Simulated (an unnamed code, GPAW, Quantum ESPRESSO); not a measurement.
# Simulated XPS, UPS and emission spectra of TiTe2

Wanted: projected DOS of TiTe2, weighted into photoemission and X-ray emission spectra, at several levels of theory.

What experiments report for this system:
- Band energy, bonding Te 5pxy band along Gamma-A, energy below the Fermi level (non-dispersive, spin-orbit split peak): 1.7 eV (angle-resolved photoemission at normal emission, photon energies 11.5-33 eV; cleaved single crystal; weak peak, vanishing in the middle of the final-state energy range; spin-orbit split, but a single approximate energy is given for the pair). “Three-dimensional band structure of layered TiTe2: Photoemission final-state effects”, 2006, arxiv:cond-mat/0604285.

Main program and level: unnamed code, Quantum ESPRESSO 7.5 and GPAW 26.7.0; DFT, PBE, plane-wave PAW, default files, scalar-relativistic, in the first sound run; inputs show where later runs differ.

### 1. Starting point

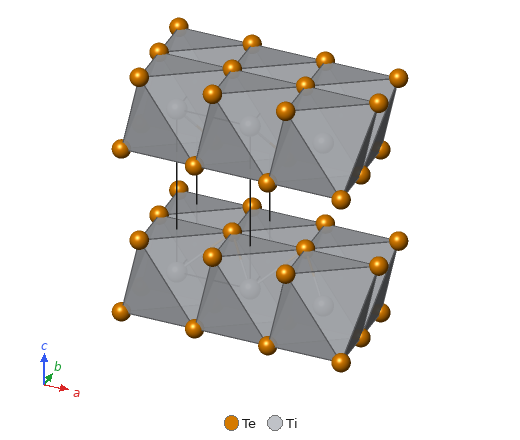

Start, viewed slightly off an axis; tellurium orange, titanium light grey. 2×1×1 cells are drawn. Some periodic images of atoms are drawn too.

### 2. The base run

The base run gives the projected DOS, from which the spectra are built. The DOS is taken on a denser mesh than the density.

Contents of input.yaml:

```yaml
crystal:
  lattice:
    - [3.777, 0.0, 0.0]
    - [-1.8885, 3.2709779501, 0.0]
    - [0.0, 0.0, 6.498]
  atoms:
    - { symbol: Te, position: [0.3333333333, 0.6666666667, 0.7372] }
    - { symbol: Te, position: [0.6666666667, 0.3333333333, 0.2628] }
    - { symbol: Ti, position: [0.0, 0.0, 0.0] }
kpoints:
  mp_grid: { grid: [12, 12, 4] }
  band_path:
    path:
      - [[0.0, 0.0, 0.0], [0.5, 0.0, 0.0], [0.333333, 0.333333, 0.0], [0.0, 0.0, 0.0], [0.0, 0.0, 0.5], [0.5, 0.0, 0.5], [0.333333, 0.333333, 0.5], [0.0, 0.0, 0.5]]
      - [[0.5, 0.0, 0.5], [0.5, 0.0, 0.0]]
      - [[0.333333, 0.333333, 0.5], [0.333333, 0.333333, 0.0]]
    npoints: 10
scf:
  occupations: { method: fermi_dirac, width: 0.02 }
  n_extra_bands: 10
hamiltonian:
  xc: pbe
  pseudopotentials: { kind: paw }
output:
  forces: true
  stress: true
  dos:
    projected: true
    de: 0.05
    e_range: [-30, 12]
    nscf_kmesh: { grid: [18, 18, 8] }
  fatbands: true
  write_density: true
  write_potential: true
  elf: true
  volumetric_format: npy
```

The run is started by

```bash
> dft run input.yaml --threads 2 --pin off --max-ram 6144MiB --backend cpu --events-out ev --progress --plain --runs-dir out
```

Numbers of over 12 decimals in the logs are rounded to 6 here.

The program printed:

```text
scf.n_extra_bands = 10 over 22 filled bands (N_el = 44.0): the run solves 32 bands
Engine: dft, aarch64-unknown-linux-gnu
Pseudopotentials: kind: paw
Pseudopotential: Te, paw, valence charge 16, recommended cutoff 420 eV (normal), Te.paw
Pseudopotential: Ti, paw, valence charge 12, recommended cutoff 420 eV (normal), Ti.paw
Functional definition: PBE
  parameter kappa = 0.804
  parameter beta = 0.066725
  exchange = pbe_x(kappa = kappa, mu = beta*pi^2/3)
  correlation = pbe_c(beta = beta)
Crystal: 3 atoms, lattice volume = 80.279 Å³
Basis set: ecut = 420 eV, 1581 PW (Γ), exchange–correlation on 54×54×90 points (8 copies of the dense FFT grid, shifted against one another)
Bands: 32, of which v1, the nominal top of the filled ones, is band 22 counted from 1 (21 counted from 0)
Symmetry: 12 space group operations
Space group: P-3m1 (ITA 164), of the structure as read, at distance tolerance 4.3e-5 Å
k-points: 69 of 576
Non-local potential: Te, projectors of the file, l = 0: 2, l = 1: 2, l = 2: 2, l = 3: 2
Non-local potential: Ti, projectors of the file, l = 0: 3, l = 1: 2, l = 2: 3, l = 3: 1
PAW form: soft (Blöchl's): semilocal exchange-correlation on the pseudo side does not see the compensation charge
PAW one-centre angular grid: Te, 590 points (default); XC on 64 Gauss nodes
PAW one-centre angular grid: Ti, 590 points (default); XC on 64 Gauss nodes
Initial density: superposition of atomic densities (neutral atoms: chi_scale 0, normalization atom), corrected by the library's trained network
Initial wavefunctions: pseudopotential atomic-orbital guess
Functional: x = pbe(κ = 0.804, μ = 0.219515), c = pbe(β = 0.066725)
SCF iter   1: F=—  HF=-16461.677199 eV  |F-HF|=—  |Δ(HF+E_count)|=         —  Δρ=2.85e-3  dr2=1.15e-2  ethr=1.77e-3  ⟨swp⟩=6.2  Hψ=10276  notcnv=0  defer=2
preconditioner: auto → LDOS  [metal: Δε(μ)=0.042 eV  Ē_g=8.954 eV  σ=0.020 eV  W_gap=0.43  n_scr=22 (ndim 8)  ℏωp=16.6 eV  f_vac=0.014  D(μ)=1.78/eV (n_scr^D=10)  β→1.0]
SCF iter   2: F=—  HF=-16461.676970 eV  |F-HF|=—  |Δ(HF+E_count)|=   2.29e-4  Δρ=2.38e-3  dr2=8.40e-3  ethr=2.62e-5  ⟨swp⟩=2.1  Hψ=4562  notcnv=0  defer=317
SCF iter   3: F=—  HF=-16461.675878 eV  |F-HF|=—  |Δ(HF+E_count)|=   1.09e-3  Δρ=3.27e-4  dr2=1.14e-4  ethr=1.91e-5  ⟨swp⟩=2.8  Hψ=2960  notcnv=0  defer=317
SCF iter   4: F=—  HF=-16461.675887 eV  |F-HF|=—  |Δ(HF+E_count)|=   9.26e-6  Δρ=1.00e-4  dr2=1.28e-5  ethr=2.60e-7  ⟨swp⟩=2.9  Hψ=3443  notcnv=0  defer=317
SCF iter   5: F=—  HF=-16461.675875 eV  |F-HF|=—  |Δ(HF+E_count)|=   1.21e-5  Δρ=3.30e-5  dr2=1.03e-6  ethr=2.91e-8  ⟨swp⟩=2.0  Hψ=3337  notcnv=0  defer=317
SCF iter   6: F=—  HF=-16461.675875 eV  |F-HF|=—  |Δ(HF+E_count)|=   3.75e-8  Δρ=1.05e-5  dr2=1.01e-7  ethr=2.35e-9  ⟨swp⟩=2.0  Hψ=3337  notcnv=0  defer=317
SCF iter   7: F=-16461.675875 eV  HF=-16461.675875 eV  |F-HF|=2.48e-9  |Δ(HF+E_count)|=   2.49e-8  Δρ=2.55e-6  dr2=3.43e-9  ethr=2.27e-10  ⟨swp⟩=13.4  Hψ=14622  notcnv=0
SCF 1 converged in 7 iterations: F = -16461.675875 eV  dr2 = 3.43e-9
  greatest PAW one-centre occupation: 0.999 electrons in one spin orbital (limit 2), on the Ti atom at site 2 (counted from 0), in its partial waves of l = 0
NSCF: frozen V_eff on 93 k-points
NSCF: frozen V_eff on 266 k-points
SCF converged after 7 iterations
Free energy (F): -16461.675875 eV
Harris-Foulkes:  -16461.675875 eV  (|F-HF|=2.48e-9)
Internal energy: -16461.673711 eV  (E = F + TS)
E sigma→0 (E₀):  -16461.674793 eV
Entropy (-TS):   -0.002164 eV (-0.721 meV/atom)
Fermi energy:    10.333893 eV
--- Per-component energies (eV) ---
  E_band       = -668.418290
  E_kinetic    = 633.169165
  E_local      = -3434.136715  (includes V_loc(G=0)·N_el)
  E_nonlocal   = -611.956737
  E_hartree    = 2003.331069
  E_xc         = -346.536550
  E_vxc        = -330.936229  (∫ρ·V_xc dr)
  E_paw        = -10372.602030  (= ΣΔE_a)
  E_vpaw       = -931.220815  (= ΣTr[D̂ρ^β])
  E_aug_tail   = -0.000223  (compensation charges beyond the density's cutoff)
  E_ewald      = -4332.941691
  E_smearing   = -0.002164  (= −TS)
  E_closure    = -0.000000  (closes the sum)
  Σ components = -16461.675875   (vs F -16461.675875, Δ=0.00e0)
--- Forces (eV/Å), atoms counted from 1 ---
  atom   1  Te    -0.00000000    -0.00000000    -0.01969267
  atom   2  Te     0.00000000     0.00000000     0.01969267
  atom   3  Ti     0.00000000     0.00000000     0.00000000
  max |Σ_I F_I| component: 7.89e-31 eV/Å
--- Stress (GPa, compression-positive) ---
        0.649127      -0.000000      -0.000000
        0.000000       0.649127       0.000000
       -0.000000       0.000000       1.349771
  P = ⅓ Tr σ = 0.8827 GPa (8.827 kbar)
--- Band table (eV; the first three rows and the last of 69) ---
  k-point 0: bands = [... 18 lower, 8.5946, 10.6291, 10.6747, 10.6747, 10.8382, 11.3381, 11.3381, 13.3293, ... 6 higher]
  k-point 1: bands = [... 18 lower, 8.6295, 9.2524, 10.6689, 10.6689, 11.1711, 11.1711, 11.2243, 13.5501, ... 6 higher]
  k-point 2: bands = [... 18 lower, 8.6666, 8.6666, 10.6640, 10.6640, 11.0212, 11.0212, 11.2991, 13.7599, ... 6 higher]
  k-point 68: bands = [... 18 lower, 6.5819, 7.0521, 8.5645, 8.5645, 11.2649, 11.2712, 11.2712, 13.2643, ... 6 higher]
```

It took 20 s on 2 threads of Arm Neoverse V1, shared host; peak memory 0.61 GiB.

The column dr2 measures how far the density is from self-consistency, as an energy; F and HF (Harris–Foulkes) agree once it is small.

Numbers from this step:

```yaml
free_energy: -16461.6759 eV
energy_at_zero_smearing: -16461.6748 eV
smearing_term_ts: 0.002164 eV
fermi_energy: 10.33 eV
symmetry_operations: 12
pressure: 0.8827 GPa
zero_of_energy: Fermi level
share_of_occupied_states_in_no_projected_shell: 0.0117 of the occupied states in the window
dos_at_the_fermi_level: 1.435 states/eV/cell
```

The electronic bands at the labelled points (eV, zero at the Fermi level; # counts the bands kept):

```
    point     #5     #6     #7     #8     #9   #10   #11   #12
        Γ  -1.71   0.32   0.37   0.37   0.53  1.03  1.03  3.02
        M  -2.75  -2.44  -1.78  -1.17  -0.01  1.12  1.45  2.38
        K  -3.69  -2.40  -2.38  -2.38   0.95  1.40  1.40  2.03
        Γ  -1.71   0.32   0.37   0.37   0.53  1.03  1.03  3.02
        A  -1.64  -1.64   0.36   0.36   0.71  0.71  0.99  3.45
        L  -2.44  -2.06  -1.02  -0.65  -0.30  1.11  1.43  2.57
        H  -3.73  -3.25  -1.74  -1.74   0.96  0.96  0.96  2.96
        A  -1.64  -1.64   0.36   0.36   0.71  0.71  0.99  3.45
jump to L  -2.44  -2.06  -1.02  -0.65  -0.30  1.11  1.43  2.57
        M  -2.75  -2.44  -1.78  -1.17  -0.01  1.12  1.45  2.38
jump to H  -3.73  -3.25  -1.74  -1.74   0.96  0.96  0.96  2.96
        K  -3.69  -2.40  -2.38  -2.38   0.95  1.40  1.40  2.03
```

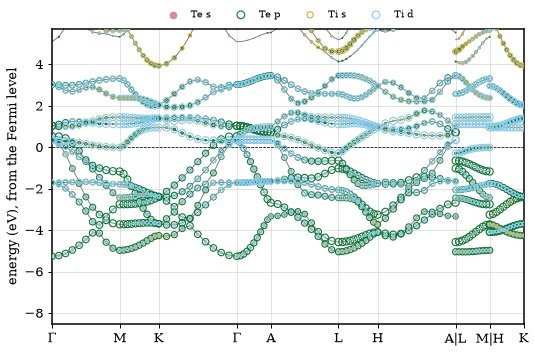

Electronic bands along the path; dots are coloured as in the legend, and their area grows with the weight.

The DOS has structure finer than the step of the table below, so its rows give means over 1 eV, whole bins alone (the curve runs from -13.9 to 7.28 eV). Peaks (eV: height): total -10.4: 6.74, -1.7: 5.34, 0.5: 3.61, 1.2: 9.54; Te 5p -4.1: 2.84, -2.5: 2.45, -1.8: 3.11, 1.2: 1.67; Ti 3d -1.7: 2.09, 0.5: 2.90, 1.2: 7.68, 2.3: 1.85; Te 5s -10.4: 6.14; Ti 4s -11.9: 0.201, -4.3: 0.262, 5.3: 0.320, 6.9: 0.277.

* holds the states left over by the projection beside any projected weight of its own. The DOS by E, zero at the Fermi level; means over each step; values in states/eV/cell:

```
E (eV)   total   Te 5p    Ti 3d    Te 5s    Ti 4s   Ti 4p*
   -13  8.7e-4  3.9e-6        0   5.5e-4   3.2e-4        0
   -12   0.570  0.0207  0.00231    0.398    0.147  0.00140
   -11    2.58  0.0889   0.0990     2.25    0.139   0.0122
   -10   0.844  0.0123   0.0518    0.767  0.00881  0.00373
    -9       0       0        0        0        0        0
    -8       0       0        0        0        0        0
    -7       0       0        0        0        0        0
    -6       0       0        0        0        0        0
    -5   0.717   0.536   0.0747   0.0170   0.0842  0.00498
    -4    2.57    2.04    0.278   0.0793    0.138   0.0306
    -3    2.08    1.56    0.345   0.0623   0.0673   0.0421
    -2    4.04    2.57     1.29   0.0687   0.0300   0.0699
    -1    2.12    1.50    0.516   0.0395   0.0122   0.0521
     0    1.68   0.422     1.18   0.0200   0.0113   0.0446
     1    4.35   0.802     3.42   0.0249   0.0476   0.0537
     2    1.90   0.560     1.18   0.0432   0.0274   0.0888
     3    2.55    1.05     1.28   0.0538   0.0340    0.135
     4   0.155  0.0165  0.00771  0.00257   0.0366   0.0916
     5    1.28   0.136   0.0476   0.0255    0.267    0.804
     6    2.13   0.143   0.0483   0.0329    0.258     1.65
```

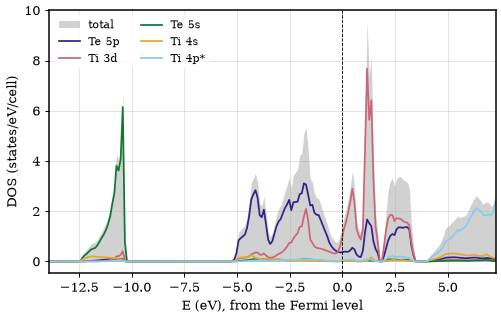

DOS against E.

Sums over each group's atoms; a table of it gives point samples, which can step over narrow peaks. Table of DOS of the group by E, zero at the Fermi level; values in states/eV:

```
E (eV)  Te1: Te 5p  Ti3: Ti 3d  Te1: Te 5s  Ti3: Ti 4s
 -12.5      1.4e-4      1.4e-5      0.0192      0.0112
 -10.0           0           0           0           0
  -7.5           0           0           0           0
  -5.0       0.467      0.0665      0.0129      0.0806
  -2.5        2.24       0.720      0.0463      0.0416
   0.0       0.372       0.988      0.0164     0.00905
   2.5        1.15        1.69      0.0688      0.0577
   5.0       0.155      0.0536      0.0276       0.302
```

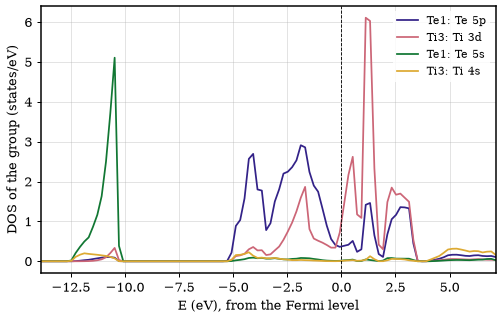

DOS of the group, plotted against E.

This run's widths, added to any smearing of the DOS itself: Gaussian 0.15 eV, Lorentzian 0.05 eV. Table of intensity by binding energy, zero at the Fermi level; values in % of the maximum within 13 eV:

```
binding energy (eV)  21.2 eV   60 eV  1253.6 eV  1486.7 eV  8047.8 eV
                 -1    0.246   0.224      0.163      0.157     0.0903
                  0     14.1    19.4       4.95       4.54       2.19
                  1     40.2    29.7       29.9       29.1       16.6
                  2     81.7    75.2       51.8       50.1       28.0
                  3     35.3    20.3       31.0       30.4       18.0
                  4     46.1    21.9       43.1       42.4       25.1
                  5     10.5    5.12       9.94       9.77       5.72
                  6    0.236   0.143      0.232      0.228      0.145
                  7    0.113  0.0786      0.136      0.135     0.0970
                  8   0.0735  0.0623      0.139      0.138      0.115
                  9   0.0654  0.0801      0.252      0.251      0.235
                 10    0.219   0.460       1.79       1.79       1.77
                 11     4.29    9.15       47.3       47.3       46.7
                 12        -    1.62       11.2       11.2       10.7
                 13        -  0.0481      0.210      0.210      0.200
```

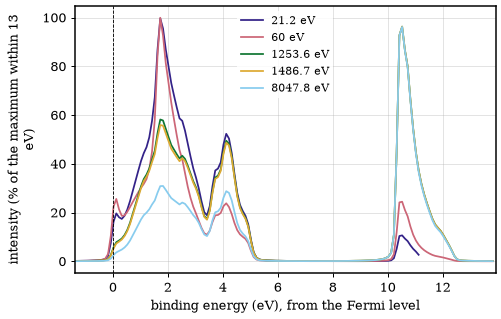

Intensity, plotted against binding energy.

Maxima picked by a test of local sharpness, so broad peaks and shoulders can be missing; peaks within 0.45 eV of a curve's cut are left out. Valence peaks, by row:

```
photon energy (eV)  binding energy (eV)  height (% of the maximum within 13 eV)  main shell  its share (%)
              21.2                10.45                                   11.17       Ti 3d          73.57
              21.2                 4.15                                   52.53       Te 5p           80.7
              21.2                 1.75                                     100       Ti 3d          53.17
              21.2                  0.1                                   19.78       Ti 3d          73.61
                60                10.45                                   25.95       Ti 3d          55.54
                60                  4.1                                   23.92       Ti 3d          74.15
                60                  1.7                                     100       Ti 3d          93.49
                60                  0.1                                   26.28       Ti 3d          97.16
              1254                10.45                                     100       Te 5s          97.26
              1254                 4.15                                   49.82       Te 5p          91.29
              1254                 2.55                                    43.5       Te 5p          90.94
              1254                 1.75                                   58.63       Te 5p           85.5
              1487                10.45                                     100       Te 5s          97.58
              1487                 4.15                                   49.06       Te 5p          91.95
              1487                 2.55                                   42.46       Te 5p          92.43
              1487                 1.75                                   56.36       Te 5p          88.22
              8048                10.45                                     100       Te 5s          99.01
              8048                 4.15                                   28.99       Te 5p           90.9
              8048                 2.55                                   24.26       Te 5p          94.48
              8048                  1.8                                   31.13       Te 5p          93.25
```

The intensity, Ti L-alpha has structure finer than the step of the table below, so its rows give means over 1 eV, whole bins alone (the curve runs from -13.9 to 1.38 eV). Peaks (eV: height): -10.5: 12.9, -1.8: 99.4.

Shapes are the site's partial DOS without matrix elements, which overweights lines from ligand s bands. The intensity, Ti L-alpha by emission energy less the core level's binding energy, zero at the Fermi level; means over each step:

```
emission energy less the core level's binding energy (eV)  intensity, Ti L-alpha (% of the unpolarised maximum)
                                                      -13                                                 0.142
                                                      -12                                                 0.551
                                                      -11                                                  6.47
                                                      -10                                                  3.84
                                                       -9                                                 0.333
                                                       -8                                                 0.287
                                                       -7                                                 0.391
                                                       -6                                                 0.768
                                                       -5                                                  6.69
                                                       -4                                                  19.2
                                                       -3                                                  28.4
                                                       -2                                                  80.7
                                                       -1                                                  41.4
                                                        0                                                  17.6
```

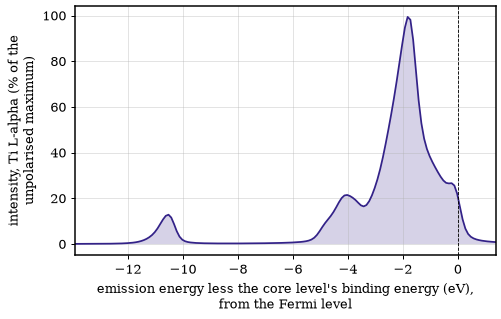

Intensity, Ti L-alpha, plotted against emission energy less the core level's binding energy.

Window up to 7.3 eV. Shell moments, by row:

```
element  shell  occupied states an atom  centre of occupied part (eV)  rms width of occupied part (eV)  centre up to the window's top (eV)  rms width up to the window's top (eV)
     Te     5s                    1.842                        -10.28                            2.176                              -9.437                                  3.975
     Te     5p                    4.272                        -2.746                            1.585                              -1.374                                  2.801
     Ti     4s                   0.6283                        -7.371                            3.942                            -0.08152                                  6.844
     Ti    4p*                   0.2286                        -2.859                            2.545                               5.513                                  2.324
     Ti     3d                    2.896                        -2.484                            2.211                               0.393                                   2.38
```

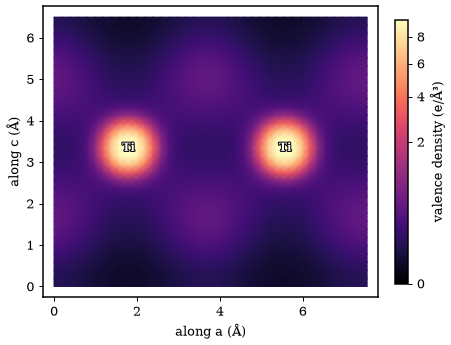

Valence density in the ac plane at fractional y = 0.000, with atoms of Ti within 0.2 Å of it. It is the smooth field of the valence electrons, not physical close to the nuclei. The map starts off the cell's origin, so that atoms lie inside it. The colour scale is stretched toward low values.

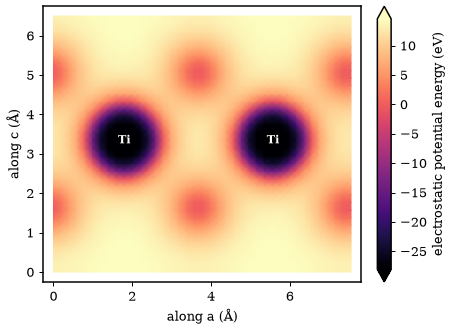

Electrostatic potential energy in the ac plane at fractional y = 0.000, with atoms of Ti within 0.2 Å of it. With pseudopotentials it is smooth inside the atoms' cores, unlike the true potential. The map starts off the cell's origin, so that atoms lie inside it.

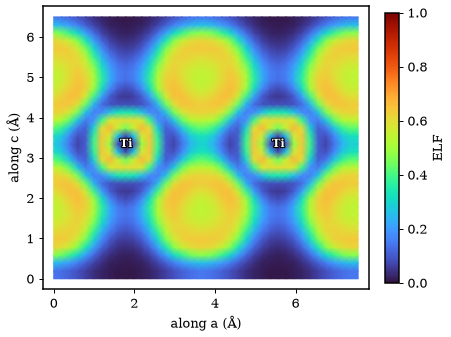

ELF in the ac plane at fractional y = 0.000, with atoms of Ti within 0.2 Å of it. It is the smooth field of the valence electrons, not physical close to the nuclei. The map starts off the cell's origin, so that atoms lie inside it.

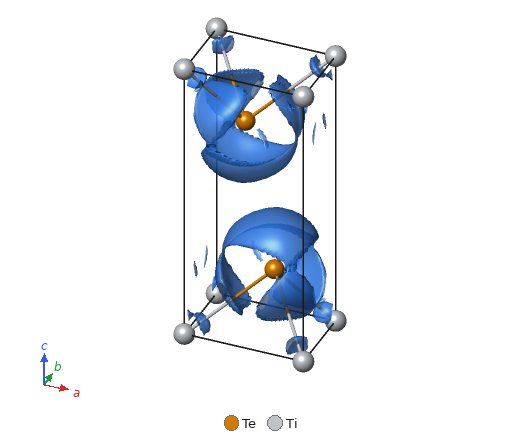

Surface of ELF = 0.65. Bonds to atoms that aren't drawn are left out.

The spectra weight each projected shell by its atomic cross section (Dirac–Hartree–Slater) and angular factor, for unpolarised light with the analyser at 54.7° from the beam. Broadening, on top of any smearing of the DOS itself: a Gaussian of 0.15 eV and a Lorentzian of 0.05 eV plus 0 times the binding energy (full widths), Fermi edge at 300 K. Curves are cut 10 eV under the photon energy, above any shell that the free atom's threshold puts out of reach, or at the lower edge of the window: 11.2 eV at 21.2 eV, 13.9 eV at 60 eV, 13.9 eV at 1253.6 eV, 13.9 eV at 1486.7 eV and 13.9 eV at 8047.8 eV. A star in tables and legends marks shells that hold the states left over by the projection (1.2 % of the filled ones), a stand-in for orbitals that the files don't project on. Dipole terms alone, which is rough above 3 keV; no background, satellites or final-state effects.

Share of each shell in the spectrum's area (%), by photon energy:

```
shell  21.2 eV  60 eV  1253.6 eV  1486.7 eV  8047.8 eV
Te 5s      0.5    5.4       34.3       35.0       49.6
Te 5p     61.1   10.3       59.7       60.3       49.1
Ti 4s      0.2    0.7        1.6        1.6        1.2
Ti 3d     38.2   83.5        4.2        3.0        0.1
```

At the Fermi level the DOS is 1.43 states/eV a cell, and on the broadened curves Ti 3d holds 69 % of the total there.

[end of part 1 of 10]

[Logs are printed without paths, hosts, clocks, repeated set-up lines and the standing remarks that a program may print on its own settings, such as how far it seeks lower states.]

[Hosts, paths, dates, database ids (printed as entryN), source tags and the programs' standing remarks are cut or masked in the printed files.]

[Maps of the electrostatic potential energy from the unnamed code leave out the sawtooth potential of an applied field or a dipole correction, so their vacuum need not be flat; work functions include it.]

[Peak lists hold at most the 14 tallest peaks of each spectrum; further lines can be left out.]
